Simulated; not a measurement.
# Run report: CsHgBr$_{3}$, single-point calculation

The run: single-point calculation of CsHgBr$_{3}$ (5 atoms in the cell). Method and program: DFT, PBEsol, plane waves, PAW, no spin polarisation.

The structure derives from an entry of the Crystallography Open Database. Figures and captions count atoms from 1; the log counts them from 0 in places.

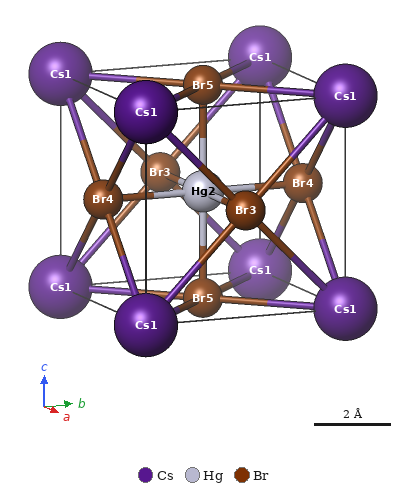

**Figure 1.** The structure (ball-and-stick view of the cell of the calculation, seen slightly off an axis; atoms are numbered from 1 in the order of the input).

### Input
```yaml
crystal:
  lattice:
    - [5.7699996696, 0.0, 0.0]
    - [0.0, 5.7699996696, 0.0]
    - [0.0, 0.0, 5.7699996696]
  atoms:
    - { symbol: Cs, position: [0.0, 0.0, 0.0] }
    - { symbol: Hg, position: [0.5, 0.5, 0.5] }
    - { symbol: Br, position: [0.0, 0.5, 0.5] }
    - { symbol: Br, position: [0.5, 0.0, 0.5] }
    - { symbol: Br, position: [0.5, 0.5, 0.0] }
basis:
  ecutwfc: 420
  ecutrho_ratio: 8
kpoints:
  mp_grid: { grid: [6, 6, 6] }
hamiltonian:
  xc: pbesol
scf:
  occupations: { method: gaussian, width: 0.05 }
  n_extra_bands: 32
output:
  forces: true
  stress: true
  write_density: true
  write_potential: true
  elf: true
  volumetric_format: npy
```

Run on 8 threads of Arm Neoverse V2, 24 GiB of memory available, shared host.

Run as:
```bash
dft run input.yaml --threads 8 --pin off --max-ram 15360MiB --backend cpu --events-out ev --progress --plain --runs-dir out
```

### The program's output
```
scf.n_extra_bands = 32 over 25 filled bands (N_el = 50.0): the run solves 57 bands
Engine: dft, aarch64-unknown-linux-gnu
Pseudopotentials: kind: paw
Pseudopotential: Cs, paw, valence charge 9, recommended cutoff 420 eV (normal), Cs.paw
Pseudopotential: Hg, paw, valence charge 20, recommended cutoff 420 eV (normal), Hg.paw
Pseudopotential: Br, paw, valence charge 7, recommended cutoff 420 eV (normal), Br.paw
Functional definition: PBEsol
  exchange = pbesol_x
  correlation = pbesol_c
Crystal: 5 atoms, lattice volume = 192.100 Å³
Basis set: ecut = 420 eV, 3743 PW (Γ), exchange–correlation on 120×120×120 points (8 copies of the dense FFT grid, shifted against one another)
Bands: 57, of which v1, the nominal top of the filled ones, is band 25 counted from 1 (24 counted from 0)
Symmetry: 48 space group operations
Space group: Pm-3m (ITA 221), of the structure as read, at distance tolerance 5.8e-5 Å
k-points: 20 of 216
Non-local potential: Cs, projectors of the file, l = 0: 3, l = 1: 2, l = 2: 2, l = 3: 2
Non-local potential: Hg, projectors of the file, l = 0: 3, l = 1: 2, l = 2: 2, l = 3: 1
Non-local potential: Br, projectors of the file, l = 0: 2, l = 1: 2, l = 2: 2
PAW form: soft (Blöchl's): semilocal exchange-correlation on the pseudo side does not see the compensation charge
PAW frozen core: Cs, regenerated for the run's functional, and the local potential with it (the file was generated under x = pbe(κ = 0.804, μ = 0.2195149727645171), c = pbe(β = 0.06672455060314922))
PAW frozen core: Hg, regenerated for the run's functional, and the local potential with it (the file was generated under x = pbe(κ = 0.804, μ = 0.2195149727645171), c = pbe(β = 0.06672455060314922))
PAW frozen core: Br, regenerated for the run's functional, and the local potential with it (the file was generated under x = pbe(κ = 0.804, μ = 0.2195149727645171), c = pbe(β = 0.06672455060314922))
PAW one-centre angular grid: Cs, 194 points (default); XC on 64 Gauss nodes
PAW one-centre angular grid: Hg, 590 points (default); XC on 64 Gauss nodes
PAW one-centre angular grid: Br, 110 points (default); XC on 64 Gauss nodes
Initial density: superposition of atomic densities (neutral atoms: chi_scale 0, normalization atom), corrected by the library's trained network
Initial wavefunctions: pseudopotential atomic-orbital guess
Functional: x = pbesol(κ = 0.804, μ = 0.12345679012345678), c = pbesol(β = 0.046)
SCF iter   1: F=—  HF=-27468.058966 eV  |F-HF|=—  |Δ(HF+E_count)|=         —  Δρ=1.89e-3  dr2=7.10e-3  ethr=1.77e-3  ⟨swp⟩=6.2  Hψ=5590  notcnv=0  defer=330
preconditioner: auto → LDOS  [insulator: Δε(μ)=0.230 eV  Ē_g=15.796 eV  σ=0.050 eV  W_gap=0.55  n_scr=32 (ndim 8)  ℏωp=16.9 eV  f_vac=0.059  D(μ)=1.73/eV (n_scr^D=6)  ε∞_Penn≈2.2  β→1.0]
SCF iter   2: F=—  HF=-27468.059525 eV  |F-HF|=—  |Δ(HF+E_count)|=   5.59e-4  Δρ=9.07e-4  dr2=1.30e-3  ethr=1.42e-5  ⟨swp⟩=2.8  Hψ=1978  notcnv=0  defer=484
SCF iter   3: F=—  HF=-27468.059177 eV  |F-HF|=—  |Δ(HF+E_count)|=   3.48e-4  Δρ=2.07e-4  dr2=1.45e-4  ethr=2.59e-6  ⟨swp⟩=2.0  Hψ=1098  notcnv=0  defer=484
SCF iter   4: F=—  HF=-27468.059136 eV  |F-HF|=—  |Δ(HF+E_count)|=   4.12e-5  Δρ=5.64e-5  dr2=5.20e-6  ethr=2.91e-7  ⟨swp⟩=2.0  Hψ=1011  notcnv=0  defer=484
SCF iter   5: F=—  HF=-27468.059065 eV  |F-HF|=—  |Δ(HF+E_count)|=   7.14e-5  Δρ=2.35e-5  dr2=1.34e-6  ethr=1.04e-8  ⟨swp⟩=2.0  Hψ=843  notcnv=0  defer=484
SCF iter   6: F=-27468.059064 eV  HF=-27468.059064 eV  |F-HF|=6.16e-8  |Δ(HF+E_count)|=   4.14e-7  Δρ=4.29e-6  dr2=6.96e-8  ethr=2.00e-10  ⟨swp⟩=19.2  Hψ=10439  notcnv=0
SCF 1 converged in 6 iterations: F = -27468.059064 eV  dr2 = 6.96e-8
  greatest PAW one-centre occupation: 1.000 electrons in one spin orbital (limit 2), on the Hg atom at site 1 (counted from 0), in its partial waves of l = 0
```

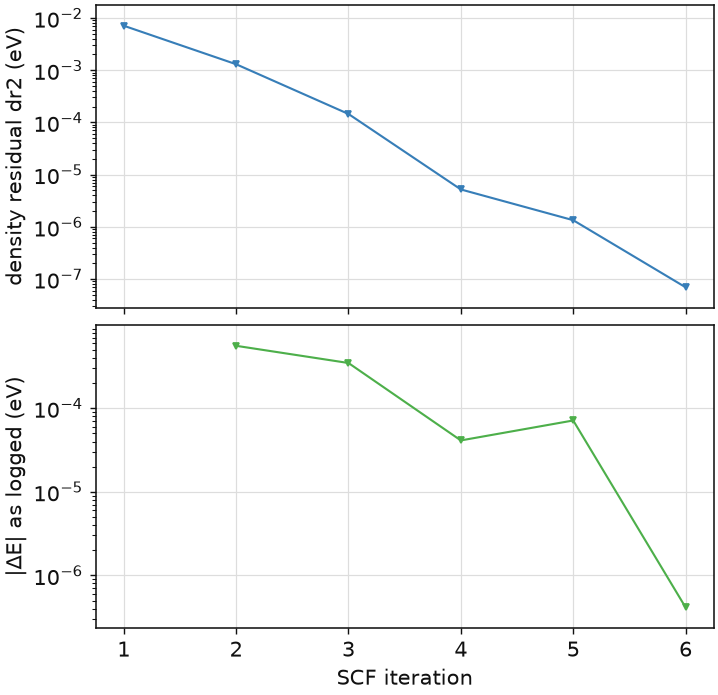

**Figure 2.** Convergence of the self-consistent field: density residual dr2 and size of the energy change against the SCF iteration. The residual falls at every step.

```
SCF converged after 6 iterations
Free energy (F): -27468.059064 eV
Harris-Foulkes:  -27468.059064 eV  (|F-HF|=6.16e-8)
Internal energy: -27468.056899 eV  (E = F + TS)
E sigma→0 (E₀):  -27468.057981 eV
Entropy (-TS):   -0.002166 eV (-0.433 meV/atom)
Fermi energy:    2.847625 eV
--- Per-component energies (eV) ---
  E_band       = -700.300344
  E_kinetic    = 1139.800918
  E_local      = -5416.067796  (includes V_loc(G=0)·N_el)
  E_nonlocal   = 320.601438
  E_hartree    = 2224.865739
  E_xc         = -1172.280863
  E_vxc        = -694.220892  (∫ρ·V_xc dr)
  E_paw        = -21393.115336  (= ΣΔE_a)
  E_vpaw       = -500.129308  (= ΣTr[D̂ρ^β])
  E_aug_tail   = 0.000025  (compensation charges beyond the density's cutoff)
  E_ewald      = -3172.610646
  E_core_change = 0.749622  (= ΣΔE_core)
  E_smearing   = -0.002166  (= −TS)
  E_closure    = 0.000000  (closes the sum)
  Σ components = -27468.059064   (vs F -27468.059064, Δ=0.00e0)
--- Forces (eV/Å), atoms counted from 1 ---
  atom   1  Cs    -0.00000000     0.00000000     0.00000000
  atom   2  Hg     0.00000000    -0.00000000     0.00000000
  atom   3  Br     0.00000000    -0.00000000     0.00000000
  atom   4  Br     0.00000000    -0.00000000     0.00000000
  atom   5  Br    -0.00000000     0.00000000     0.00000000
  max |Σ_I F_I| component: 5.89e-29 eV/Å
--- Stress (GPa, compression-positive) ---
       -2.593198       0.000000      -0.000000
        0.000000      -2.593198       0.000000
        0.000000       0.000000      -2.593198
  P = ⅓ Tr σ = -2.5932 GPa (-25.932 kbar)
--- Band table (eV; the first three rows and the last of 20) ---
  k-point 0: bands = ["-110.7589", "-59.1752", "-59.1752", "-59.1752", "-17.1693", "-10.7375", "-10.3726", "-10.3726", "-3.9537", "-3.9537", "-3.9537", "-2.5903", "-2.5903", "-2.5903", "-2.4569", "-2.4569", "0.1787", "0.1787", "0.1787", "1.5270", "1.9184", "1.9184", "1.9184", "2.1086", "2.1086", "2.1086", "7.2285", "8.2035", "8.2035", "9.2501", "9.2501", "9.2501", "12.5859", "12.5859", "12.5859", "12.6321", "12.6321", "12.6321", "14.6535", "14.6535", "14.7503", "14.7737", "14.7737", "14.7737", "16.1425", "16.1425", "16.1425", "16.6570", "16.6570", "16.6570", "17.4545", "17.4545", "17.4545", "17.6275", "17.6275", "18.8619", "18.9527"]
  k-point 1: bands = ["-110.7589", "-59.1752", "-59.1752", "-59.1752", "-17.1689", "-10.7137", "-10.3822", "-10.3721", "-3.9503", "-3.9503", "-3.9503", "-2.6395", "-2.5995", "-2.5995", "-2.5902", "-2.4568", "-0.0034", "0.2063", "0.2063", "1.4979", "1.8798", "1.9031", "1.9031", "2.0802", "2.0802", "2.7347", "7.5182", "8.3878", "8.4315", "9.3220", "9.4523", "9.4523", "11.8788", "12.1521", "12.2459", "12.2459", "12.7652", "12.7652", "13.5934", "14.0095", "14.5654", "14.6298", "14.6298", "15.3458", "15.4480", "15.9428", "15.9428", "16.7045", "16.7045", "17.0249", "17.4530", "17.7107", "17.9264", "17.9264", "18.0526", "18.4020", "18.4020"]
  k-point 2: bands = ["-110.7589", "-59.1752", "-59.1752", "-59.1752", "-17.1682", "-10.6603", "-10.4065", "-10.3709", "-3.9435", "-3.9435", "-3.9435", "-2.9710", "-2.6174", "-2.6174", "-2.5899", "-2.4567", "-0.1756", "0.2618", "0.2618", "1.3721", "1.8059", "1.8835", "1.8835", "2.0129", "2.0129", "4.0248", "8.2139", "8.8761", "8.9699", "9.5002", "9.9715", "9.9715", "10.2833", "11.5070", "11.9613", "11.9613", "11.9800", "12.3574", "12.3574", "12.9476", "13.7678", "14.4315", "14.4315", "15.0958", "16.0465", "16.0465", "16.3788", "16.8832", "16.8832", "17.2224", "17.4541", "17.5210", "17.5442", "17.5442", "18.1702", "18.7329", "18.8363"]
  k-point 19: bands = ["-110.7589", "-59.1752", "-59.1752", "-59.1752", "-17.1654", "-10.4195", "-10.4195", "-10.4195", "-4.0092", "-4.0092", "-4.0092", "-3.1992", "-3.1992", "-2.6619", "-2.6619", "-2.6619", "-2.4345", "1.3830", "1.3830", "1.3830", "2.4404", "2.4404", "2.4404", "2.8432", "2.8432", "7.1585", "7.4861", "7.4861", "7.4861", "8.7202", "9.9969", "9.9969", "9.9969", "10.6908", "10.6908", "12.3187", "12.3187", "12.3187", "12.7798", "12.7798", "12.7798", "14.7227", "15.1448", "15.1448", "15.1448", "15.7255", "15.7255", "15.7255", "16.9124", "16.9124", "16.9124", "17.4577", "17.4577", "18.0274", "18.0274", "18.0274", "18.6836"]
```

### File rho_z.tsv
```
# z_ang	rho[e/angstrom^3]
# format = dft-planar-average/11
# lattice	5.769999670	0.000000000	0.000000000
# lattice	0.000000000	5.769999670	0.000000000
# lattice	0.000000000	0.000000000	5.769999670
# sites	5
# site	55	0.000000000	0.000000000	0.000000000
# site	80	2.884999835	2.884999835	2.884999835
# site	35	0.000000000	2.884999835	2.884999835
# site	35	2.884999835	0.000000000	2.884999835
# site	35	2.884999835	2.884999835	0.000000000
0.000000	2.602251e-1
0.096167	2.597762e-1
0.192333	2.580909e-1
0.288500	2.541107e-1
0.384667	2.461528e-1
0.480833	2.325340e-1
0.577000	2.125658e-1
0.673167	1.872385e-1
0.769333	1.590701e-1
0.865500	1.311816e-1
0.961667	1.062856e-1
1.057833	8.606522e-2
1.154000	7.118110e-2
1.250167	6.158369e-2
1.346333	5.696601e-2
1.442500	5.708367e-2
1.538667	6.194209e-2
1.634833	7.192501e-2
1.731000	8.783368e-2
1.827167	1.109758e-1
1.923333	1.429305e-1
2.019500	1.867572e-1
2.115667	2.459476e-1
2.211833	3.206507e-1
2.308000	4.071375e-1
2.404167	4.989617e-1
2.500333	5.887185e-1
2.596500	6.692826e-1
2.692667	7.338720e-1
2.788833	7.760899e-1
2.885000	7.908197e-1
2.981166	7.760899e-1
3.077333	7.338720e-1
3.173500	6.692826e-1
3.269666	5.887185e-1
3.365833	4.989617e-1
3.462000	4.071375e-1
3.558166	3.206507e-1
3.654333	2.459476e-1
3.750500	1.867572e-1
3.846666	1.429305e-1
3.942833	1.109758e-1
4.039000	8.783368e-2
4.135166	7.192501e-2
4.231333	6.194209e-2
4.327500	5.708367e-2
4.423666	5.696601e-2
4.519833	6.158369e-2
4.616000	7.118110e-2
4.712166	8.606522e-2
4.808333	1.062856e-1
4.904500	1.311816e-1
5.000666	1.590701e-1
5.096833	1.872385e-1
5.193000	2.125658e-1
5.289166	2.325340e-1
5.385333	2.461528e-1
5.481500	2.541107e-1
5.577666	2.580909e-1
5.673833	2.597762e-1
```

### File v_z.tsv
```
# z_ang	v_es[eV]	v_tot[eV]
# format = dft-planar-average/11
# xc	pbesol
# density_cutoff_ev	3360
# datasets	Cs=:simpson_from_first_knot:soft:shift=-1117510	Hg=:simpson_from_first_knot:soft:shift=-1128775	Br=:simpson_from_first_knot:soft:shift=-391250
# lattice	5.769999670	0.000000000	0.000000000
# lattice	0.000000000	5.769999670	0.000000000
# lattice	0.000000000	0.000000000	5.769999670
# sites	5
# site	55	0.000000000	0.000000000	0.000000000
# site	80	2.884999835	2.884999835	2.884999835
# site	35	0.000000000	2.884999835	2.884999835
# site	35	2.884999835	0.000000000	2.884999835
# site	35	2.884999835	2.884999835	0.000000000
0.000000	-6.240528e-1	-9.982324e0
0.096167	-5.321662e-1	-9.831980e0
0.192333	-2.563172e-1	-9.385792e0
0.288500	2.037061e-1	-8.659753e0
0.384667	8.450140e-1	-7.685782e0
0.480833	1.653318e0	-6.511776e0
0.577000	2.590801e0	-5.205350e0
0.673167	3.589237e0	-3.851962e0
0.769333	4.559417e0	-2.544037e0
0.865500	5.419649e0	-1.364839e0
0.961667	6.126927e0	-3.673417e-1
1.057833	6.682524e0	4.347120e-1
1.154000	7.101683e0	1.038387e0
1.250167	7.389656e0	1.429763e0
1.346333	7.563021e0	1.610923e0
1.442500	7.639853e0	1.610606e0
1.538667	7.620123e0	1.469450e0
1.634833	7.496638e0	1.164438e0
1.731000	7.252536e0	6.299060e-1
1.827167	6.874330e0	-1.395860e-1
1.923333	6.295423e0	-1.181079e0
2.019500	5.378388e0	-2.604176e0
2.115667	4.041402e0	-4.465320e0
2.211833	2.346611e0	-6.687966e0
2.308000	4.769316e-1	-9.094719e0
2.404167	-1.352424e0	-1.147868e1
2.500333	-2.968835e0	-1.364723e1
2.596500	-4.270309e0	-1.545561e1
2.692667	-5.211748e0	-1.680816e1
2.788833	-5.778898e0	-1.764403e1
2.885000	-5.968124e0	-1.792671e1
2.981166	-5.778898e0	-1.764403e1
3.077333	-5.211748e0	-1.680816e1
3.173500	-4.270309e0	-1.545561e1
3.269666	-2.968835e0	-1.364723e1
3.365833	-1.352424e0	-1.147868e1
3.462000	4.769316e-1	-9.094719e0
3.558166	2.346611e0	-6.687966e0
3.654333	4.041402e0	-4.465320e0
3.750500	5.378388e0	-2.604176e0
3.846666	6.295423e0	-1.181079e0
3.942833	6.874330e0	-1.395860e-1
4.039000	7.252536e0	6.299060e-1
4.135166	7.496638e0	1.164438e0
4.231333	7.620123e0	1.469450e0
4.327500	7.639853e0	1.610606e0
4.423666	7.563021e0	1.610923e0
4.519833	7.389656e0	1.429763e0
4.616000	7.101683e0	1.038387e0
4.712166	6.682524e0	4.347120e-1
4.808333	6.126927e0	-3.673417e-1
4.904500	5.419649e0	-1.364839e0
5.000666	4.559417e0	-2.544037e0
5.096833	3.589237e0	-3.851962e0
5.193000	2.590801e0	-5.205350e0
5.289166	1.653318e0	-6.511776e0
5.385333	8.450140e-1	-7.685782e0
5.481500	2.037061e-1	-8.659753e0
5.577666	-2.563172e-1	-9.385792e0
5.673833	-5.321662e-1	-9.831980e0
```

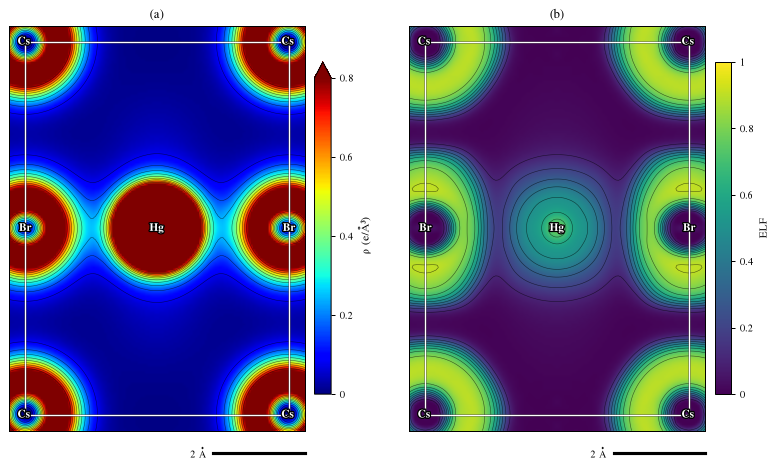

**Figure 3.** (a) valence electron density; (b) ELF on the (11̄0) plane of the conventional cell. The section cuts through Cs, Hg and Br sites. Hg–Br (2.88 Å): the density is about 0.25 e/Å³ at the midpoint; the ELF peaks at about 0.80 in the valence shell of Br, 0.8 Å from its nucleus, and drops to about 0.20 between the two atoms; no shared pair; the contact is polar. Cs–Br (4.08 Å): ρ is about 0.03 e/Å³ halfway; the ELF is about 0 at the midpoint; a polar contact without a shared pair, in a metal. Away from the nuclei the density in this plane falls to 0.005 e/Å³ at its lowest. The strong features right at Cs and Hg lie inside the PAW spheres (semicore, d or f shells) and say nothing about bonding. In a PAW calculation such maps are meaningful between the atoms, not at the nuclei.

### Key numbers

- outcome: converged
- space group (tolerance 0.01 Å): Pm-3m (221)
- electrons treated: 50
- free energy: −27468.0591 eV
- Fermi energy: 2.848 eV
- pressure: −2.59 GPa
- largest force (length of the vector): under 0.001 eV/Å
- wall time: 2.2 s (CPU time 15 s)
- peak memory: 0.94 GiB

Settings chosen away from the usual ones: scf.n_extra_bands = 32, basis.ecutrho_ratio = 8. Spin–orbit coupling is left out, which matters for Hg.
